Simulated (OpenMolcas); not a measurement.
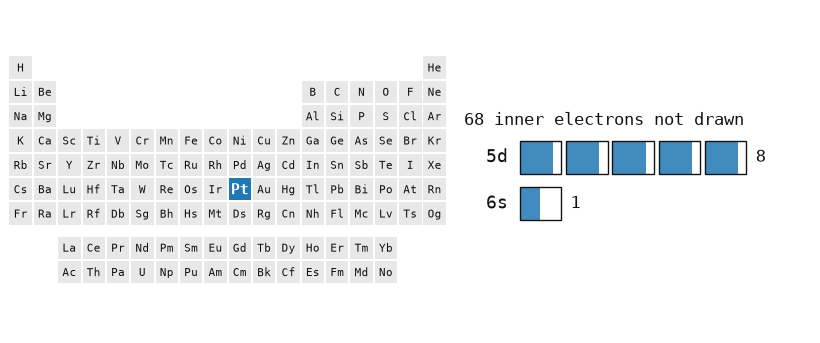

Figure 1. Left, the place of platinum in the periodic table; right, the outer shells of the leading configuration of the lowest level: a box for each of the 2l + 1 orbitals, shaded by the share of the shell that is filled, with the electron count at the right.

# Pt⁺: multiconfigurational calculation (part 1 of 2)

Pt⁺. Computed at this level: state-averaged CASSCF, active space 9 electrons in the shells 5d 6s, basis ANO-RCC-VQZP, DKH2 scalar Hamiltonian, spin-orbit coupling by RASSI with atomic mean-field integrals (OpenMolcas).

Summary:

- outcome: converged
- lowest level: 5d⁸ 6s ⁴F₉/₂
- first excited level: 5d⁹ ²D₅/₂, 2,994 cm⁻¹
- energy of the lowest spin-free term: −18395.64447 hartree
- energy of the lowest spin-orbit level: −18395.67815 hartree
- largest spread among components of a term: 0.0 cm⁻¹
- hardware: 1 thread of Intel Xeon (Granite Rapids), 64 GiB of memory available, shared host
- wall time: 26 s

Notes:

Without dynamic correlation the gaps between configurations can be off by an electronvolt or more. Limits: single d shell misplaces d against s configurations; lowest computed level is not the listed ground level; only configurations of the active space are included; spin-free states above about 47,000 cm⁻¹ are left out of the spin-orbit step.

Input file:
```
&GATEWAY
Coord
1

Pt 0.0 0.0 0.0
Basis=ANO-RCC-VQZP
Group=XYZ
NoMove
AngMom=0.0 0.0 0.0
AMFI
&SEWARD
&RASSCF
FileOrb=start.orb
Symmetry=1
Spin=2
nActEl=9 0 0
Inactive=15 19
Ras2=6 0
CIRoot=38 38 1
SDav=70
CIMx=300
Iter=120 100
PrWF=0.3
OrbListing=Nothing
MaxOrb=0
Atom
>>> COPY $Project.JobIph JOB001
&RASSCF
FileOrb=start.orb
Symmetry=1
Spin=4
nActEl=9 0 0
Inactive=15 19
Ras2=6 0
CIRoot=20 20 1
SDav=20
CIMx=300
Iter=120 100
PrWF=0.3
OrbListing=Nothing
MaxOrb=0
Atom
CIOnly
>>> COPY $Project.JobIph JOB002
&RASSI
NrOfJobIphs=2 38 20
1 2 3 4 5 6 7 8 9 10 11 12 13 14 15 16 17 18 19 20 21 22 23 24 25 26 27
28 29 30 31 32 33 34 35 36 37 38
1 2 3 4 5 6 7 8 9 10 11 12 13 14 15 16 17 18 19 20
IphNames
JOB001
JOB002
EJob
SpinOrbit
DIPRint=1.0
SOCoupling=1000.0
Subsets=2
MEES
Property=10
'ANGMOM' 1 'ANGMOM' 2 'ANGMOM' 3 'MLTPL  1' 1 'MLTPL  1' 2 'MLTPL  1' 3
'AMFI' 1 'AMFI' 2 'AMFI' 3 'MLTPL  2' 6
SOProperty=3
'ANGMOM' 1 'ANGMOM' 2 'ANGMOM' 3
```

The file start.orb holds starting orbitals from an earlier step. A driver script formed the levels outside the program, from RASSI's spin-orbit matrix and the active-space energies, averaged over the components of each term or state.

Command:
```bash
OMP_NUM_THREADS=1 MOLCAS_MEM=1689 MOLCAS_PROJECT=a pymolcas a.inp > a.log  # once for each step of the input, in one work folder
```

Output (extracts):
```
--- SEWARD ---
Basis set label: PT.ANO-RCC...9S8P6D4F2G1H.

      Electronic valence basis set:
      ------------------
      Associated Effective Charge  78.000000 au
      Associated Actual Charge     78.000000 au
      Nuclear Model: Point charge

      Shell  nPrim  nBasis  Cartesian Spherical Contaminant
         s      24       9        X
         p      21       8        X
         d      15       6                 X
         f      11       4                 X
         g       4       2                 X
         h       2       1                 X
                  Relativistic Douglas-Kroll-Hess integrals:
                    - DKH order of Hamiltonian: 2
                    - DKH order of Properties : 0
                  Atomic mean-field integrals
--- RASSCF ---
Wave function specifications:
      -----------------------------

      Number of closed shell electrons          68
      Number of electrons in active shells       9
      Max number of holes in RAS1 space          0
      Max nr of electrons in RAS3 space          0
      Number of inactive orbitals               34
      Number of active orbitals                  6
      Number of secondary orbitals              80
      Spin quantum number                      0.5
      State symmetry                             1
Orbital specifications:
      -----------------------

      Symmetry species                           1   2
                                                ag  au
      Frozen orbitals                            0   0
      Inactive orbitals                         15  19
      Active orbitals                            6   0
      RAS1 orbitals                              0   0
      RAS2 orbitals                              6   0
      RAS3 orbitals                              0   0
      Secondary orbitals                        36  44
      Deleted orbitals                           0   0
      Number of basis functions                 57  63
      Number of CSFs                            70
      Number of root(s) required                38
      Iter CI   SX   CI       RASSCF       Energy    max ROT     max BLB   max BLB  Level Ln srch  Step   QN
          iter iter root      energy       change     param      element    value   shift minimum  type update
 Nr of preliminary CI iterations:   1
      Total energies have been shifted. Add               -18000.00 au
        1   1    9    0  -395.54836853    0.00E+00  -4.39E-04   19  28 1  6.15E-04*  0.00   0.00    SX    NO
        2   1    9    0  -395.54836939   -8.54E-07*  1.60E-04   17  23 2  4.19E-04*  0.00   0.00    SX    NO
        3   1    9    0  -395.54836948   -9.40E-08*  1.12E-04   17  23 2 -3.17E-04*  0.00   0.00    SX    NO
        4   1    8    0  -395.54836953   -4.58E-08*  9.14E-05   17  23 2  2.74E-04*  0.00   0.00    SX    NO
        5   1    8    0  -395.54836956   -3.30E-08*  4.27E-05   11  39 2 -2.40E-04*  0.00   0.53    LS   YES
        6   1    5    0  -395.54836967   -1.11E-07*  1.52E-06   12  38 1 -3.83E-06   0.00   1.00    QN   YES
        7   1    3    0  -395.54836967   -4.37E-11  -7.46E-07   17  23 2 -1.63E-06   0.00   0.83    QN   YES
      Convergence after  7 iterations
        8   1    3    0  -395.54836967   -3.64E-12  -7.46E-07   17  23 2 -4.66E-07   0.00   0.83    QN   YES
      Natural orbitals and occupation numbers for root  1
      sym 1:   1.929004   1.903230   1.904934   1.078341   1.995489   0.189002
      Natural orbitals and occupation numbers for root  2
      sym 1:   1.907352   1.076525   1.996240   1.925834   1.904171   0.189877
      Natural orbitals and occupation numbers for root  3
      sym 1:   1.926584   1.996079   1.903966   1.906764   1.076920   0.189687
::    RASSCF root number  1 Total energy: -18395.64303743
::    RASSCF root number  2 Total energy: -18395.64303743
::    RASSCF root number  3 Total energy: -18395.64303743
::    RASSCF root number  4 Total energy: -18395.64303743
::    RASSCF root number  5 Total energy: -18395.64303743
::    RASSCF root number  6 Total energy: -18395.59409340
::    RASSCF root number  7 Total energy: -18395.59409340
::    RASSCF root number  8 Total energy: -18395.59409340
::    RASSCF root number  9 Total energy: -18395.59409340
::    RASSCF root number 10 Total energy: -18395.59409340
::    RASSCF root number 11 Total energy: -18395.59409340
::    RASSCF root number 12 Total energy: -18395.59409340
::    RASSCF root number 13 Total energy: -18395.56776158
::    RASSCF root number 14 Total energy: -18395.56776158
::    RASSCF root number 15 Total energy: -18395.56776158
::    RASSCF root number 16 Total energy: -18395.56776158
::    RASSCF root number 17 Total energy: -18395.56776158
::    RASSCF root number 18 Total energy: -18395.55659393
::    RASSCF root number 19 Total energy: -18395.55659393
::    RASSCF root number 20 Total energy: -18395.55659393
::    RASSCF root number 21 Total energy: -18395.55355632
::    RASSCF root number 22 Total energy: -18395.55355632
::    RASSCF root number 23 Total energy: -18395.55355632
::    RASSCF root number 24 Total energy: -18395.55355632
::    RASSCF root number 25 Total energy: -18395.55355632
::    RASSCF root number 26 Total energy: -18395.55355632
::    RASSCF root number 27 Total energy: -18395.55355632
::    RASSCF root number 28 Total energy: -18395.55355632
::    RASSCF root number 29 Total energy: -18395.55355632
::    RASSCF root number 30 Total energy: -18395.44151221
--- RASSCF ---
Wave function specifications:
      -----------------------------

      Number of closed shell electrons          68
      Number of electrons in active shells       9
      Max number of holes in RAS1 space          0
      Max nr of electrons in RAS3 space          0
      Number of inactive orbitals               34
      Number of active orbitals                  6
      Number of secondary orbitals              80
      Spin quantum number                      1.5
      State symmetry                             1
Orbital specifications:
      -----------------------

      Symmetry species                           1   2
                                                ag  au
      Frozen orbitals                            0   0
      Inactive orbitals                         15  19
      Active orbitals                            6   0
      RAS1 orbitals                              0   0
      RAS2 orbitals                              6   0
      RAS3 orbitals                              0   0
      Secondary orbitals                        36  44
      Deleted orbitals                           0   0
      Number of basis functions                 57  63
      Number of CSFs                            20
      Number of root(s) required                20
      Iter CI   SX   CI       RASSCF       Energy    max ROT     max BLB   max BLB  Level Ln srch  Step   QN
          iter iter root      energy       change     param      element    value   shift minimum  type update
 Nr of preliminary CI iterations:   1
        1   1    0    0-18395.55907819    0.00E+00   0.00E+00   16  25 1  4.16E-02*  0.00   0.00    SX    NO
      Natural orbitals and occupation numbers for root  1
      sym 1:   1.235966   1.764034   2.000000   1.764034   1.235966   1.000000
      Natural orbitals and occupation numbers for root  2
      sym 1:   1.569983   1.430017   2.000000   1.569983   1.430017   1.000000
      Natural orbitals and occupation numbers for root  3
      sym 1:   2.000000   1.008553   1.008553   1.991447   1.991447   1.000000
::    RASSCF root number  1 Total energy: -18395.64446909
::    RASSCF root number  2 Total energy: -18395.64446909
::    RASSCF root number  3 Total energy: -18395.64446909
::    RASSCF root number  4 Total energy: -18395.64446909
::    RASSCF root number  5 Total energy: -18395.64446909
::    RASSCF root number  6 Total energy: -18395.64446909
::    RASSCF root number  7 Total energy: -18395.64446909
::    RASSCF root number  8 Total energy: -18395.58664420
::    RASSCF root number  9 Total energy: -18395.58664420
::    RASSCF root number 10 Total energy: -18395.58664420
::    RASSCF root number 11 Total energy: -18395.50838223
::    RASSCF root number 12 Total energy: -18395.50838223
::    RASSCF root number 13 Total energy: -18395.50838223
::    RASSCF root number 14 Total energy: -18395.50838223
::    RASSCF root number 15 Total energy: -18395.50838223
::    RASSCF root number 16 Total energy: -18395.50838223
::    RASSCF root number 17 Total energy: -18395.50838223
::    RASSCF root number 18 Total energy: -18395.45055734
::    RASSCF root number 19 Total energy: -18395.45055734
::    RASSCF root number 20 Total energy: -18395.45055734
```

(Continued in part 2.)
